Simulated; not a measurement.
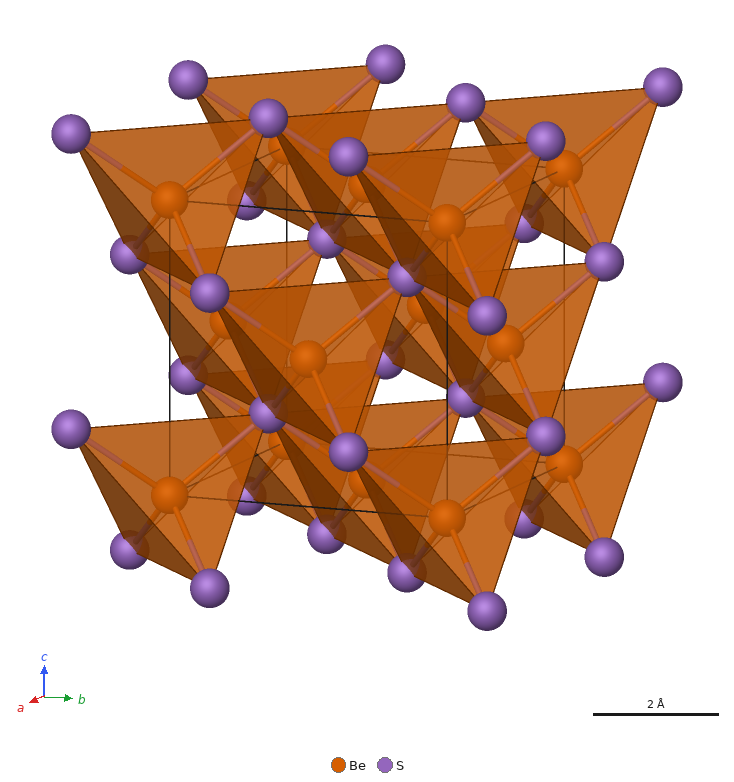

**Figure 1.** The input geometry (polyhedral view of the cell 4 times as large as that of the calculation, set on its symmetry axes, seen slightly off an axis; polyhedra are completed across the faces of the cell).

Single-point calculation, with input and output: BeS (charge +0.1)

- system: BeS (F-43m, 2 atoms in the cell, total charge +0.1)
- method: DFT PBE, scalar-relativistic, plane waves, PAW, no spin polarisation

The structure derives from an entry of the Crystallography Open Database.

**Output**
```
Engine: dft, aarch64-unknown-linux-gnu
Pseudopotentials: kind: paw
Pseudopotential: Be, paw, valence charge 2, recommended cutoff 420 eV (normal), Be.paw
Pseudopotential: S, paw, valence charge 6, recommended cutoff 420 eV (normal), S.paw
Functional definition: PBE
  parameter kappa = 0.804
  parameter beta = 0.06672455060314922
  exchange = pbe_x(kappa = kappa, mu = beta*pi^2/3)
  correlation = pbe_c(beta = beta)
Crystal: 2 atoms, lattice volume = 28.521 Å³
Basis set: ecut = 420 eV, 537 PW (Γ), exchange–correlation on 48×48×48 points (8 copies of the dense FFT grid, shifted against one another)
Bands: 8, of which v1, the nominal top of the filled ones, is band 4 counted from 1 (3 counted from 0)
Symmetry: 24 space group operations
Space group: F-43m (ITA 216), of the structure as read, at distance tolerance 3.1e-5 Å
k-points: 47 of 1000 (time reversal used)
Non-local potential: Be, projectors of the file, l = 0: 2, l = 1: 2, l = 2: 1
Non-local potential: S, projectors of the file, l = 0: 2, l = 1: 2, l = 2: 2
PAW form: soft (Blöchl's): semilocal exchange-correlation on the pseudo side does not see the compensation charge
PAW one-centre angular grid: Be, 110 points (default); XC on 64 Gauss nodes
PAW one-centre angular grid: S, 110 points (default); XC on 64 Gauss nodes
Initial density: superposition of atomic densities (neutral atoms scaled as one to the charged cell's electrons: chi_scale 0, normalization atom), corrected by the library's trained network
Initial wavefunctions: pseudopotential atomic-orbital guess
Functional: x = pbe(κ = 0.804, μ = 0.2195149727645171), c = pbe(β = 0.06672455060314922)
SCF iter   1: F=—  HF=-997.474570 eV  |F-HF|=—  |Δ(HF+E_count)|=         —  Δρ=3.19e-3  dr2=3.91e-3  ethr=1.77e-3  ⟨swp⟩=5.3  Hψ=3084  notcnv=0
preconditioner: auto → none  [insulator: Δε(μ)=0.254 eV  Ē_g=12.834 eV  σ=0.050 eV  W_gap=0.52  n_scr=0 (ndim 8)  ℏωp=19.5 eV  f_vac=0.000  D(μ)=1.02/eV (n_scr^D=8)  ε∞_Penn≈3.3]
SCF iter   2: F=—  HF=-997.473238 eV  |F-HF|=—  |Δ(HF+E_count)|=   1.33e-3  Δρ=5.54e-4  dr2=7.52e-5  ethr=4.95e-5  ⟨swp⟩=1.9  Hψ=887  notcnv=0
SCF iter   3: F=—  HF=-997.473280 eV  |F-HF|=—  |Δ(HF+E_count)|=   4.16e-5  Δρ=2.54e-4  dr2=7.53e-6  ethr=9.52e-7  ⟨swp⟩=2.1  Hψ=517  notcnv=0
SCF iter   4: F=—  HF=-997.473330 eV  |F-HF|=—  |Δ(HF+E_count)|=   5.05e-5  Δρ=4.03e-5  dr2=4.89e-7  ethr=9.53e-8  ⟨swp⟩=2.0  Hψ=555  notcnv=0
iter 5 did not close the SCF: its close was put off for the readings that it lacked (scf_convergence_deferred on its scf_iter line)
SCF iter   5: F=-997.473330 eV  HF=-997.473330 eV  |F-HF|=1.47e-8  |Δ(HF+E_count)|=   1.33e-7  Δρ=1.37e-5  dr2=4.58e-8  ethr=6.18e-9  ⟨swp⟩=1.8  Hψ=476  notcnv=0
SCF iter   6: F=-997.473330 eV  HF=-997.473330 eV  |F-HF|=1.04e-9  |Δ(HF+E_count)|=   1.12e-9  Δρ=2.14e-6  dr2=1.64e-9  ethr=5.80e-10  ⟨swp⟩=2.7  Hψ=1363  notcnv=0
SCF 1 converged in 6 iterations: F = -997.473330 eV  dr2 = 1.64e-9
  greatest PAW one-centre occupation: 0.850 electrons in one spin orbital (limit 2), on the S atom at site 1 (counted from 0), in its partial waves of l = 0
```

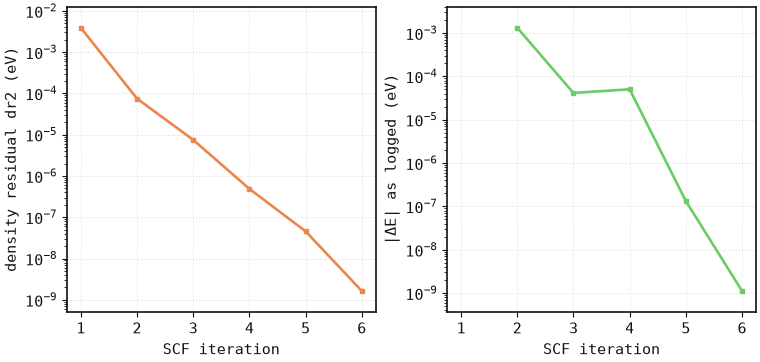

**Figure 2.** Convergence of the self-consistent field: density residual dr2 and size of the energy change against the SCF iteration. The residual falls at every step.

```
SCF converged after 6 iterations
Free energy (F): -997.473330 eV
Harris-Foulkes:  -997.473330 eV  (|F-HF|=1.04e-9)
Internal energy: -997.472060 eV  (E = F + TS)
E sigma→0 (E₀):  -997.472695 eV
Entropy (-TS):   -0.001270 eV (-0.635 meV/atom)
Fermi energy:    4.896634 eV
--- Per-component energies (eV) ---
  E_band       = 0.759636
  E_kinetic    = 126.498476
  E_local      = -114.901616  (includes V_loc(G=0)·N_el)
  E_nonlocal   = 32.683994
  E_hartree    = 35.076185
  E_xc         = -116.121311
  E_vxc        = -107.289484  (∫ρ·V_xc dr)
  E_paw        = -659.887399  (= ΣΔE_a)
  E_vpaw       = -6.384368  (= ΣTr[D̂ρ^β])
  E_aug_tail   = 0.000001  (compensation charges beyond the density's cutoff)
  E_ewald      = -300.820390
  E_smearing   = -0.001270  (= −TS)
  E_closure    = -0.000000  (closes the sum)
  E_deformation_potential = 1.294635  (in the stress; not in F)
  Σ components = -997.473330   (vs F -997.473330, Δ=0.00e0)
--- Forces (eV/Å), atoms counted from 1 ---
  atom   1  Be     0.00000000    -0.00000000    -0.00000000
  atom   2  S      0.00000000    -0.00000000    -0.00000000
  max |Σ_I F_I| component: 3.39e-16 eV/Å
--- Stress (GPa, compression-positive) ---
        2.530970      -0.000000      -0.000000
       -0.000000       2.530970       0.000000
       -0.000000       0.000000       2.530970
  P = ⅓ Tr σ = 2.5310 GPa (25.310 kbar)
--- Band table (eV; the first three rows and the last of 47) ---
  k-point 0: bands = ["-8.3849", "5.2881", "5.2881", "5.2881", "11.0109", "11.0109", "11.0109", "11.2501"]
  k-point 1: bands = ["-8.2716", "4.4775", "5.1574", "5.1574", "10.9665", "11.2479", "11.2479", "12.1172"]
  k-point 2: bands = ["-7.9487", "2.8573", "4.8594", "4.8594", "10.9281", "11.7271", "11.7271", "13.7775"]
  k-point 46: bands = ["-6.2108", "0.8975", "1.6815", "2.0468", "11.1915", "12.6439", "14.5277", "15.0097"]
--- Bader charges: 2 sites ---
  site symbol  charge [e]  shift [e]
     0     Be      1.6284     0.0000
     1      S     -1.5284     0.0000
  estimated error of the sums over rays = 2.9e-4 e
```

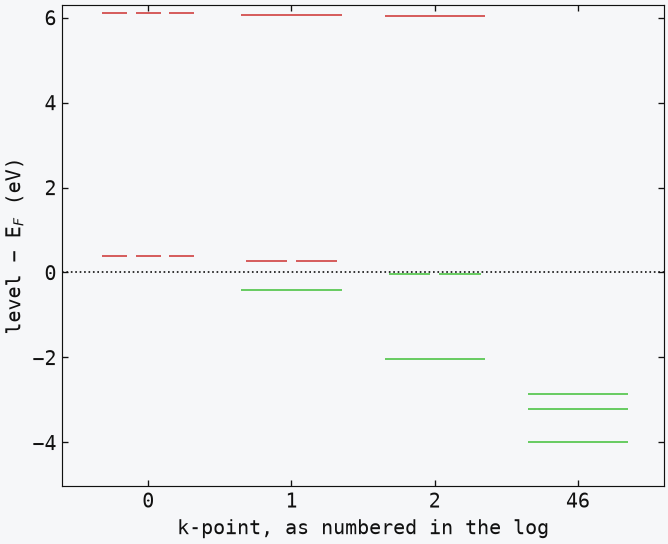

**Figure 3.** Kohn–Sham levels near the Fermi level (dotted) at the few k-points that the log prints; levels within 0.02 eV of each other stand side by side. The system is metallic on the full mesh.

This output came from the following input.

**The input**
```yaml
crystal:
  lattice:
    - [0.0, 2.425, 2.425]
    - [2.425, 0.0, 2.425]
    - [2.425, 2.425, 0.0]
  atoms:
    - { symbol: Be, position: [0.0, 0.0, 0.0] }
    - { symbol: S, position: [0.25, 0.25, 0.25] }
total_charge: 0.1
basis:
  ecutwfc: 420
  fft_grid_basis: typed
kpoints:
  mp_grid: { grid: [10, 10, 10] }
hamiltonian:
  xc: pbe
  pseudopotentials: { kind: paw }
scf:
  occupations: { method: gaussian, width: 0.05 }
output:
  forces: true
  stress: true
  eigenvalues: true
  bader: true
  write_density: true
  volumetric_format: npy
```

Command:
```bash
dft run input.yaml --threads 1 --pin off --max-ram 2560MiB --backend cpu --events-out ev --progress --plain --runs-dir out
```

**Key numbers**

```tsv
quantity	value
outcome	converged
space group (tolerance 0.01 Å)	F-43m (216)
electrons treated	7.900
free energy	−997.4733 eV
Fermi energy	4.897 eV
gap on the k-point mesh	none (metallic)
pressure	2.53 GPa
largest force (length of the vector)	under 0.001 eV/Å
hardware	1 thread of Arm Neoverse N1, 98 GiB of memory available, shared host
wall time	26 s
peak memory	0.27 GiB
```
